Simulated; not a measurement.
Single-point calculation of LiMgBN2

- system: LiMgBN2 (I-4m2, 5 atoms in the cell)
- method: DFT PBE, scalar-relativistic, plane waves, PAW, no spin polarisation

The structure derives from a Materials Project entry. Figures and captions count atoms from 1; the log counts them from 0 in places.

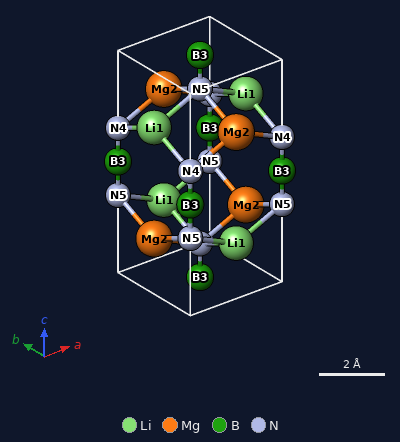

Figure 1. The structure (ball-and-stick view of the cell 2 times as large as that of the calculation, set on its symmetry axes, seen at an oblique angle; atoms are numbered from 1 in the order of the input). Near neighbours in the crystal (not all of them lie inside the picture): Li has 4 N at 1.97 Å; Mg has 4 N at 1.97 Å; B has 2 N at 1.18 Å; N has 1 B at 1.18 Å, 2 Li at 1.97 Å and 2 Mg at 1.97 Å.

Results in brief

| quantity | value |
| --- | --- |
| outcome | converged |
| space group (tolerance 0.01 Å) | I-4m2 (119) |
| electrons treated | 26 |
| free energy | −3054.7252 eV |
| Fermi energy | 6.518 eV |
| gap on the k-point mesh | 3.10 eV |
| pressure | 48.02 GPa |
| largest force (length of the vector) | 11.947 eV/Å |
| hardware | 1 thread of Intel Xeon @ 2.50GHz (Skylake/Cascade Lake), 189 GiB of memory available, shared host |
| wall time | 24 s |
| peak memory | 0.41 GiB |

Input
```yaml
crystal:
  lattice:
    - [-1.81545, 1.81545, 3.91175]
    - [1.81545, -1.81545, 3.91175]
    - [1.81545, 1.81545, -3.91175]
  atoms:
    - { symbol: Li, position: [0.25, 0.75, 0.5] }
    - { symbol: Mg, position: [0.75, 0.25, 0.5] }
    - { symbol: B, position: [0.5, 0.5, 0.0] }
    - { symbol: "N", position: [0.6512564041, 0.6512564041, 0.0] }
    - { symbol: "N", position: [0.3487435959, 0.3487435959, 0.0] }
basis:
  ecutwfc: 520.0
kpoints:
  mp_grid: { grid: [8, 8, 8] }
hamiltonian:
  xc: pbe
scf:
  occupations: { method: gaussian, width: 0.05 }
output:
  forces: true
  stress: true
  eigenvalues: true
  write_density: true
  write_potential: true
  elf: true
  volumetric_format: npy
```

Command:
```bash
dft run input.yaml --threads 1 --pin off --max-ram 2048MiB --backend cpu --events-out ev --progress --plain --runs-dir out
```

Log
```
Engine: dft, x86_64-unknown-linux-gnu
Pseudopotentials: kind: paw
Pseudopotential: Li, paw, valence charge 3, recommended cutoff 420 eV (normal), Li.paw
Pseudopotential: Mg, paw, valence charge 10, recommended cutoff 420 eV (normal), Mg.paw
Pseudopotential: B, paw, valence charge 3, recommended cutoff 420 eV (normal), B.paw
Pseudopotential: N, paw, valence charge 5, recommended cutoff 420 eV (normal), N.paw
Functional definition: PBE
  parameter kappa = 0.804
  parameter beta = 0.06672455060314922
  exchange = pbe_x(kappa = kappa, mu = beta*pi^2/3)
  correlation = pbe_c(beta = beta)
Crystal: 5 atoms, lattice volume = 51.570 Å³
Basis set: ecut = 520 eV, 1379 PW (Γ), exchange–correlation on 72×72×72 points (8 copies of the dense FFT grid, shifted against one another)
Bands: 18, of which v1, the nominal top of the filled ones, is band 13 counted from 1 (12 counted from 0)
Symmetry: 8 space group operations
Space group: I-4m2 (ITA 119), of the structure as read, at distance tolerance 3.7e-5 Å
k-points: 59 of 512 (time reversal used)
Non-local potential: Li, projectors of the file, l = 0: 3, l = 1: 2, l = 2: 1
Non-local potential: Mg, projectors of the file, l = 0: 3, l = 1: 2, l = 2: 1
Non-local potential: B, projectors of the file, l = 0: 2, l = 1: 2, l = 2: 1
Non-local potential: N, projectors of the file, l = 0: 2, l = 1: 2, l = 2: 1
PAW form: soft (Blöchl's): semilocal exchange-correlation on the pseudo side does not see the compensation charge
PAW one-centre angular grid: Li, 110 points (default); XC on 64 Gauss nodes
PAW one-centre angular grid: Mg, 110 points (default); XC on 64 Gauss nodes
PAW one-centre angular grid: B, 110 points (default); XC on 64 Gauss nodes
PAW one-centre angular grid: N, 110 points (default); XC on 64 Gauss nodes
Initial density: superposition of atomic densities (neutral atoms: chi_scale 0, normalization atom), corrected by the library's trained network
Initial wavefunctions: pseudopotential atomic-orbital guess
Functional: x = pbe(κ = 0.804, μ = 0.2195149727645171), c = pbe(β = 0.06672455060314922)
SCF iter   1: F=—  HF=-3054.724183 eV  |F-HF|=—  |Δ(HF+E_count)|=         —  Δρ=3.84e-3  dr2=7.71e-3  ethr=1.77e-3  ⟨swp⟩=6.0  Hψ=5518  notcnv=0
preconditioner: auto → none  [insulator: Δε(μ)=3.036 eV  Ē_g=13.839 eV  σ=0.050 eV  W_gap=1.00  n_scr=10 (ndim 8)  ℏωp=20.7 eV  f_vac=0.100  D(μ)=0.00/eV (n_scr^D=0)  ε∞_Penn≈3.2]
SCF iter   2: F=—  HF=-3054.724534 eV  |F-HF|=—  |Δ(HF+E_count)|=   3.51e-4  Δρ=1.46e-3  dr2=6.91e-4  ethr=2.97e-5  ⟨swp⟩=2.5  Hψ=2300  notcnv=0  defer=59
SCF iter   3: F=—  HF=-3054.724926 eV  |F-HF|=—  |Δ(HF+E_count)|=   3.92e-4  Δρ=6.19e-4  dr2=1.10e-4  ethr=2.66e-6  ⟨swp⟩=2.0  Hψ=1444  notcnv=0  defer=59
SCF iter   4: F=—  HF=-3054.725161 eV  |F-HF|=—  |Δ(HF+E_count)|=   2.36e-4  Δρ=2.54e-4  dr2=3.09e-5  ethr=4.22e-7  ⟨swp⟩=2.0  Hψ=1475  notcnv=0  defer=59
SCF iter   5: F=—  HF=-3054.725186 eV  |F-HF|=—  |Δ(HF+E_count)|=   2.41e-5  Δρ=5.56e-5  dr2=7.70e-7  ethr=1.19e-7  ⟨swp⟩=2.0  Hψ=1357  notcnv=0  defer=59
SCF iter   6: F=-3054.725189 eV  HF=-3054.725189 eV  |F-HF|=5.89e-8  |Δ(HF+E_count)|=   3.27e-6  Δρ=9.16e-6  dr2=2.13e-8  ethr=3.85e-10  ⟨swp⟩=13.1  Hψ=8376  notcnv=0
SCF 1 converged in 6 iterations: F = -3054.725189 eV  dr2 = 2.13e-8
  Residual-converged pass: ⟨swp⟩=1.0  Hψ=1298  notcnv=0  max |occ|·‖R‖ = 7.0e-9 eV (tolerance 1.0e-8 eV)  dr2=2.13e-8  dr2_onsite=9.73e-9  max |Δocc| = 0.0e0
  greatest PAW one-centre occupation: 1.000 electrons in one spin orbital (limit 2), on the Mg atom at site 1 (counted from 0), in its partial waves of l = 1
SCF converged after 6 iterations
Free energy (F): -3054.725189 eV
Harris-Foulkes:  -3054.725189 eV  (|F-HF|=5.89e-8)
Internal energy: -3054.725189 eV  (E = F + TS)
E sigma→0 (E₀):  -3054.725189 eV
Fermi energy:    6.517535 eV
--- Per-component energies (eV) ---
  E_band       = -434.957585
  E_kinetic    = 433.597104
  E_local      = -2499.559420  (includes V_loc(G=0)·N_el)
  E_nonlocal   = 173.169962
  E_hartree    = 895.445343
  E_xc         = -198.747459
  E_vxc        = -250.570452  (∫ρ·V_xc dr)
  E_paw        = -648.938494  (= ΣΔE_a)
  E_vpaw       = -82.487431  (= ΣTr[D̂ρ^β])
  E_aug_tail   = -0.000088  (compensation charges beyond the density's cutoff)
  E_ewald      = -1209.692137
  E_smearing   = -0.000000  (= −TS)
  E_closure    = -0.000000  (closes the sum)
  Σ components = -3054.725189   (vs F -3054.725189, Δ=0.00e0)
--- Forces (eV/Å), atoms counted from 1 ---
  atom   1  Li     0.00000000     0.00000000     0.00000000
  atom   2  Mg    -0.00000000     0.00000000     0.00000000
  atom   3  B     -0.00000000     0.00000000    -0.00000000
  atom   4  N      0.00000000     0.00000000    11.94650699
  atom   5  N     -0.00000000     0.00000000   -11.94650699
  max |Σ_I F_I| component: 1.78e-15 eV/Å
--- Stress (GPa, compression-positive) ---
       16.737276       0.000000      -0.000000
        0.000000      16.737276       0.000000
       -0.000000       0.000000     110.576870
  P = ⅓ Tr σ = 48.0171 GPa (480.171 kbar)
--- Band table (eV; the first three rows and the last of 59) ---
  k-point 0: bands = ["-67.9213", "-38.2179", "-34.7605", "-34.6478", "-34.6478", "-10.3550", "-9.1817", "0.3275", "1.9361", "1.9361", "2.3946", "3.2250", "3.2250", "8.0653", "12.0887", "13.5793", "14.7458", "14.7458"]
  k-point 1: bands = ["-67.9212", "-38.2176", "-34.7603", "-34.6489", "-34.6485", "-10.2737", "-9.2029", "0.2800", "1.7010", "1.7862", "1.9956", "3.1510", "3.6905", "8.7517", "12.5498", "13.1881", "13.9421", "15.6688"]
  k-point 2: bands = ["-67.9211", "-38.2165", "-34.7601", "-34.6516", "-34.6508", "-10.0705", "-9.2558", "0.1139", "1.3554", "1.4467", "1.5949", "2.9745", "4.2223", "9.9735", "12.9188", "13.1716", "13.8741", "15.0877"]
  k-point 58: bands = ["-67.9213", "-38.2177", "-34.7609", "-34.6479", "-34.6479", "-9.7936", "-9.7739", "0.6254", "0.9869", "0.9869", "1.5546", "4.9692", "4.9692", "8.6888", "12.6897", "13.0755", "13.0755", "14.7390"]
```

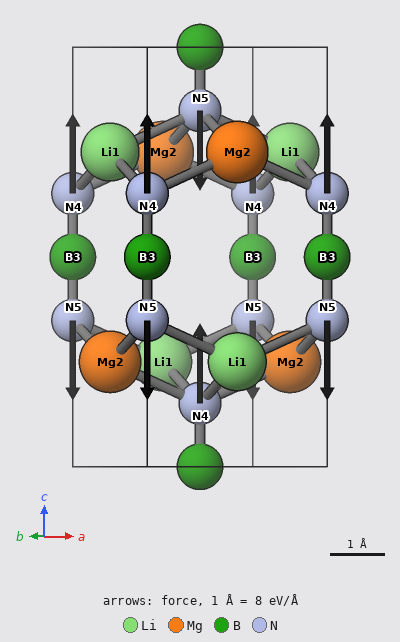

Figure 2. Forces on the atoms as black arrows (ball-and-stick view of the cell 2 times as large as that of the calculation, set on its symmetry axes, seen at an oblique angle; atoms are numbered from 1 in the order of the input). The largest act on N4, N5 (11.95 eV/Å). The geometry is not a stationary point of this energy.

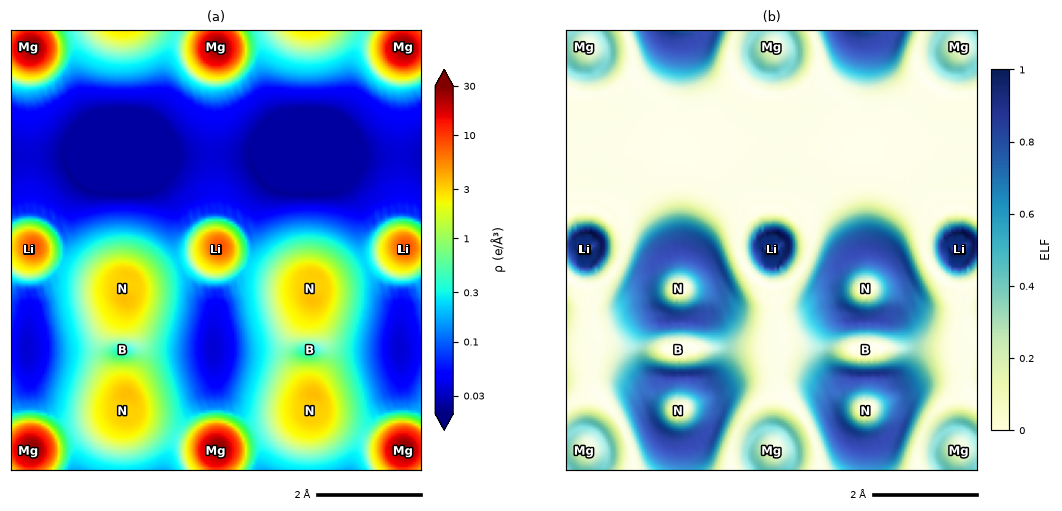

Figure 3. (a) valence pseudo-density; (b) electron localisation function on the (100) plane of the conventional cell. The section cuts through Li, Mg, B and N sites. B–N (1.18 Å): the density is about 2.9 e/Å³ at the midpoint; the ELF peaks at about 0.85 between the atoms (inside overlapping PAW spheres, so only a guide) (a shared but strongly polarised pair). Li–N (1.97 Å): the density is about 0.4 e/Å³ at the midpoint; the ELF is about 0.65 at the midpoint. Mg–N (1.97 Å): ρ at the midpoint is about 0.48 e/Å³; the ELF is about 0.40 at the midpoint. Away from the nuclei the density in this plane falls to 0.006 e/Å³ at its lowest. The strong features right at Li lie inside the PAW spheres (semicore, d or f shells) and say nothing about bonding. Core electrons are frozen (PAW), so the fields are smoothed inside the atomic spheres.

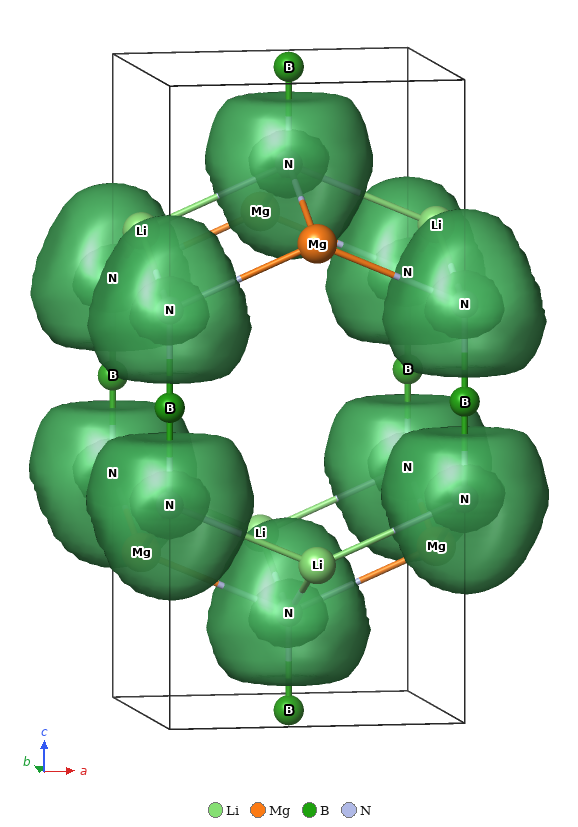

Figure 4. Isosurface of the ELF at 0.7 (green), seen slightly off an axis. Core shells and regions of very low density are left out. Sticks mark near contacts. The outline is the cell set on symmetry axes. Along the contacts the grid gives the following. Li–N (1.97 Å): the ELF is about 0.65 at the midpoint.
